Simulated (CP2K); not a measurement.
# B3LYP/cc-pVTZ run of CH3Br (bromomethane)

Aim: the energy of CH3Br (bromomethane). 

Program for the calculation: CP2K 2026.2.

3 further runs of the same task are left out: 2 that didn't finish, 1 set aside as unsound or not needed.

**What was measured.**

NIST CCCBDB quotes, for the gas: dipole moment 1.81 D.

How close the calculation comes is told below.

**1. The structure to begin with**

The species is CH3Br (5 atoms), meant as a singlet with charge 0. As SMILES, `CBr`. The shape is that of a PBE0-D4/def2-TZVP optimisation.

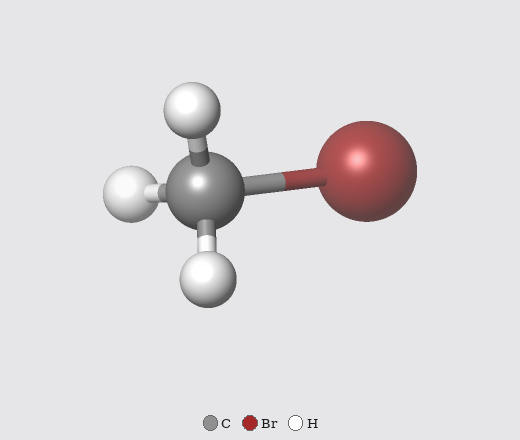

Viewed from a chosen angle; carbon grey, bromine red, hydrogen white.

**2. The energy at B3LYP/cc-pVTZ**

Contents of molecule.xyz:

```xyz
5

C     -0.106300     0.123600     0.088400
Br     1.001100    -1.164400    -0.833200
H      0.516500     0.973700     0.351300
H     -0.506300    -0.354100     0.978000
H     -0.905000     0.421200    -0.584500
```

Contents of mol.inp:

```
&GLOBAL
  PROJECT_NAME mol
  RUN_TYPE ENERGY
  PRINT_LEVEL MEDIUM
&END GLOBAL
&FORCE_EVAL
  METHOD QUICKSTEP
  &DFT
    BASIS_SET_FILE_NAME ./cc_pvtz.basis
    POTENTIAL_FILE_NAME POTENTIAL
    # Quickstep
    &QS
      METHOD GAPW
      EPS_DEFAULT 1.0E-10
    &END QS
    &MGRID
      CUTOFF 280
      REL_CUTOFF 50
      NGRIDS 4
    &END MGRID
    &POISSON
      PERIODIC NONE
      POISSON_SOLVER MULTIPOLE
    &END POISSON
    # self-consistent field
    &SCF
      SCF_GUESS ATOMIC
      EPS_SCF 1.0E-07
      MAX_SCF 100
      ADDED_MOS 3
      &DIAGONALIZATION
        ALGORITHM STANDARD
      &END DIAGONALIZATION
      &MIXING
        METHOD DIRECT_P_MIXING
        ALPHA 0.4
      &END MIXING
    &END SCF
    # exchange and correlation
    &XC
      &XC_FUNCTIONAL
        &HYB_GGA_XC_B3LYP
        &END HYB_GGA_XC_B3LYP
      &END XC_FUNCTIONAL
      &HF
        FRACTION 0.2
        &SCREENING
          EPS_SCHWARZ 1.0E-10
        &END SCREENING
        &MEMORY
          MAX_MEMORY 1050
        &END MEMORY
      &END HF
    &END XC
    # extra output
    &PRINT
      &MOMENTS
        PERIODIC F
        REFERENCE COM
        MAX_MOMENT 1
      &END MOMENTS
      &MO ON
        ENERGIES T
        OCCUPATION_NUMBERS T
        NDIGITS 6
        &EACH
          QS_SCF 0
        &END EACH
        ADD_LAST NUMERIC
      &END MO
      &LOWDIN ON
      &END LOWDIN
      &HIRSHFELD OFF
      &END HIRSHFELD
    &END PRINT
  &END DFT
  # atoms, cell and kinds
  &SUBSYS
    # box in angstrom
    &CELL
      ABC 8.9 9.1 8.8
      PERIODIC NONE
    &END CELL
    &TOPOLOGY
      COORD_FILE_NAME molecule.xyz
      COORD_FILE_FORMAT XYZ
      &CENTER_COORDINATES
      &END CENTER_COORDINATES
    &END TOPOLOGY
    &KIND C
      BASIS_SET cc-pVTZ
      POTENTIAL ALL
      LEBEDEV_GRID 194
      RADIAL_GRID 100
    &END KIND
    &KIND Br
      BASIS_SET cc-pVTZ
      POTENTIAL ALL
      LEBEDEV_GRID 194
      RADIAL_GRID 100
    &END KIND
    &KIND H
      BASIS_SET cc-pVTZ
      POTENTIAL ALL
      LEBEDEV_GRID 194
      RADIAL_GRID 100
    &END KIND
  &END SUBSYS
&END FORCE_EVAL
```

Launch:

```console
$ OMP_NUM_THREADS=1 cp2k.psmp -i mol.inp -o mol.out
```

Standard output:

```text
CP2K| version string:                                       CP2K version 2026.2
 CP2K| Input file name                                                   mol.inp

 GLOBAL| Basis set file name                                     ./cc_pvtz.basis
 GLOBAL| Potential file name                                           POTENTIAL
 GLOBAL| Coordinate file name                                       molecule.xyz
 GLOBAL| Method name                                                        CP2K
 GLOBAL| Project name                                                        mol
 GLOBAL| Run type                                                         ENERGY
 GLOBAL| FFT library                                                       FFTW3
 GLOBAL| Diagonalization library                                       ScaLAPACK
 GLOBAL| Global print level                                               MEDIUM
 GLOBAL| Total number of message passing processes                             1
 GLOBAL| Number of threads for this process                                    1
 GLOBAL| CPU model name                                                  UNKNOWN

 CELL| Volume [angstrom^3]:                                           712.712000
 CELL| Vector a [angstrom]:       8.900     0.000     0.000   |a| =     8.900000
 CELL| Vector b [angstrom]:       0.000     9.100     0.000   |b| =     9.100000
 CELL| Vector c [angstrom]:       0.000     0.000     8.800   |c| =     8.800000
 CELL| Angle (b,c), alpha [degree]:                                    90.000000
 CELL| Angle (a,c), beta  [degree]:                                    90.000000
 CELL| Angle (a,b), gamma [degree]:                                    90.000000
 CELL| Numerically orthorhombic:                                             YES
 CELL| Periodicity                                                          NONE

 GENERATE|  Preliminary Number of Bonds generated:                             0
 GENERATE|  Achieved consistency in connectivity generation.

 PW_GRID| Information for grid number                                          1
 PW_GRID| Cutoff [a.u.]                                                     38.4
 PW_GRID| spherical cutoff:                                                   NO
 PW_GRID|   Bounds   1              0      49                Points:          50
 PW_GRID|   Bounds   2              0      49                Points:          50
 PW_GRID|   Bounds   3              0      49                Points:          50
 PW_GRID| Volume element (a.u.^3)  0.3848E-01     Volume (a.u.^3)      4809.6190
 PW_GRID| Grid span                                                    HALFSPACE

 DFT| Spin restricted Kohn-Sham (RKS) calculation                            RKS
 DFT| Multiplicity                                                             1
 DFT| Number of spin states                                                    1
 DFT| Charge                                                                   0
 DFT| Self-interaction correction (SIC)                                       NO
 DFT| Cutoffs: density                                              1.000000E-10
 DFT|          gradient                                             1.000000E-10
 DFT|          tau                                                  1.000000E-10
 DFT|          cutoff_smoothing_range                               0.000000E+00
 DFT| XC density smoothing                                                  NONE
 DFT| XC derivatives                                                          PW

 FUNCTIONAL| HYB_GGA_XC_B3LYP:
 FUNCTIONAL| {scale=1.000, spin-unpolarized}

[... 215 lines left out ...]
  Step     Update method      Time    Convergence         Total energy    Change
[... 1 line left out ...]
  Decoupling Energy:                                               0.0001778011
[... 1 line left out ...]
 POWELL| Error in trust region
 POWELL| Error in trust region
[... 2 lines left out ...]
  Decoupling Energy:                                               0.0001104533
[... 1 line left out ...]
  Decoupling Energy:                                               0.0000219808
[... 1 line left out ...]
  Decoupling Energy:                                               0.0000045166
[... 1 line left out ...]
  Decoupling Energy:                                               0.0000010299
[... 1 line left out ...]
  Decoupling Energy:                                               0.0000010712
[... 1 line left out ...]
  Decoupling Energy:                                               0.0000017746
[... 1 line left out ...]
  Decoupling Energy:                                               0.0000035790
[... 1 line left out ...]
  Decoupling Energy:                                               0.0000035856
[... 1 line left out ...]
  Decoupling Energy:                                               0.0000035717
[... 1 line left out ...]
  Decoupling Energy:                                               0.0000035743
[... 1 line left out ...]
  Decoupling Energy:                                               0.0000035704
[... 1 line left out ...]
  Decoupling Energy:                                               0.0000035696
[... 1 line left out ...]
  Decoupling Energy:                                               0.0000035705
[... 1 line left out ...]
  Decoupling Energy:                                               0.0000035701
[... 1 line left out ...]
  Decoupling Energy:                                               0.0000035701
[... 2 lines left out ...]
  *** SCF run converged in    16 steps ***

  Electronic density on regular grids:        -20.4055507504       23.5944492496
  Core density on regular grids:               44.0000000000        0.0000000000
  Hard and soft densities (Lebedev):          -56.7119349942      -33.1174859977
  Total Rho_soft + Rho1_hard - Rho1_soft      -43.9999997469
  Total charge density (r-space):               0.0000002531
  Total Rho_soft + Rho0_soft (g-space):         0.0000001834

  Overlap energy of the core charge distribution:               0.00000303582328
  Self energy of the core charge distribution:               -724.47640834166100
  Core Hamiltonian energy:                                  -2080.83972697758327
  Hartree energy:                                             117.70204350831844
  Exchange-correlation energy:                                 -9.19352405079550
  Hartree-Fock Exchange energy:                               -19.15967141943493

  GAPW| Exc from hard and soft atomic rho1:                   -69.53181238069318
  GAPW| local Eh = 1 center integrals:                        171.33778488667869

  Total energy:                                             -2614.16131173934764

 MO| EIGENVALUES AND OCCUPATION NUMBERS
 MO|
 MO|  Index      Eigenvalue [a.u.]        Eigenvalue [eV]             Occupation
 MO|      1            -482.853762          -13139.119063               2.000000
 MO|      2             -62.502073           -1700.767892               2.000000
 MO|      3             -56.318199           -1532.496142               2.000000
[... 21 lines of this table left out ...]
 MO|     25               0.094501               2.571498               0.000000
 MO| Sum:                                                              44.000000
 MO| E(Fermi):           -0.281868 a.u.         -7.670009 eV
 MO| Band gap:            0.272306 a.u.          7.409818 eV

 !-----------------------------------------------------------------------------!
                     Mulliken Population Analysis

 #  Atom  Element  Kind  Atomic population                           Net charge
       1     C        1          6.265716                             -0.265716
       2     Br       2         35.113847                             -0.113847
       3     H        3          0.873716                              0.126284
       4     H        3          0.872868                              0.127132
       5     H        3          0.873853                              0.126147
 # Total charge                             44.000000                 -0.000000

 !-----------------------------------------------------------------------------!

 LOWDIN POPULATION ANALYSIS

 #  Atom  Element  Kind  Atomic population                           Net charge
       1     C        1          6.292472                             -0.292472
       2     Br       2         34.762104                              0.237896
       3     H        3          0.981818                              0.018182
       4     H        3          0.981685                              0.018315
       5     H        3          0.981921                              0.018079
 # Total charge                             44.000000                 -0.000000

 ELECTRIC/MAGNETIC MOMENTS
  Reference Point [Bohr]              9.86733216      6.97692873      6.88887741
  Charges
    Electronic=    -44.00000000    Core=    44.00000000    Total=     0.00000000
  Dipoles are based on the traditional operator.
  Dipole moment [Debye]
    X= -0.1114912E+01 Y=  0.1292658E+01 Z=  0.9281552E+00  Total=      1.9430557

 ENERGY| Total FORCE_EVAL ( QS ) energy [hartree]          -2614.161311739347639

 MEMORY| Estimated peak process memory [MiB]                                 602

 -------------------------------------------------------------------------------
 ----                             MULTIGRID INFO                            ----
 -------------------------------------------------------------------------------
 count for grid        1:         320440          cutoff [a.u.]          140.00
 count for grid        2:          17304          cutoff [a.u.]           46.67
 count for grid        3:           7692          cutoff [a.u.]           15.56
 count for grid        4:            350          cutoff [a.u.]            5.19
 total gridlevel count  :         345786

 -------------------------------------------------------------------------------
 -                                                                             -
 -                                T I M I N G                                  -
 -                                                                             -
 -------------------------------------------------------------------------------
 SUBROUTINE                       CALLS  ASD         SELF TIME        TOTAL TIME
                                MAXIMUM       AVERAGE  MAXIMUM  AVERAGE  MAXIMUM
 CP2K                                 1  1.0    0.013    0.013  164.623  164.623
 qs_energies                          1  2.0    0.000    0.000  164.313  164.313
 scf_env_do_scf                       1  3.0    0.000    0.000  164.176  164.176
 scf_env_do_scf_inner_loop           16  4.0    0.001    0.001  164.176  164.176
 qs_ks_update_qs_env                 16  5.0    0.000    0.000  162.829  162.829
 rebuild_ks_matrix                   16  6.0    0.000    0.000  162.828  162.828
 qs_ks_build_kohn_sham_matrix        16  7.0    0.002    0.002  162.828  162.828
 hfx_ks_matrix                       16  8.0    0.000    0.000  143.093  143.093
 integrate_four_center               16  9.0    0.004    0.004  143.091  143.091
 integrate_four_center_main          16 10.0    0.002    0.002  138.401  138.401
 integrate_four_center_bin           16 11.0  138.399  138.399  138.399  138.399
 qs_vxc_create                       16  8.0    0.000    0.000    9.798    9.798
 xc_vxc_pw_create                    16  9.0    0.058    0.058    9.797    9.797
 xc_functional_eval                 176 10.1    0.001    0.001    8.704    8.704
 libxc_lda_eval                     176 11.1    8.700    8.700    8.703    8.703
 -------------------------------------------------------------------------------

 -------------------------------------------------------------------------------
```

Wall time 2.8 min (1 thread of Arm Neoverse V1, shared host); peak memory 0.59 GiB.

**3. What came out**

Level: B3LYP/cc-pVTZ.

| quantity | value |
| --- | --- |
| total energy | -2614.16131 Eh |
| dipole moment | 1.94 D |
| HOMO energy | -7.67 eV |
| LUMO energy | -0.26 eV |
| HOMO–LUMO gap | 7.41 eV |

In words: The measured dipole moment is 1.81 D (NIST CCCBDB); the computed value is 0.13 D (7 %) too high.
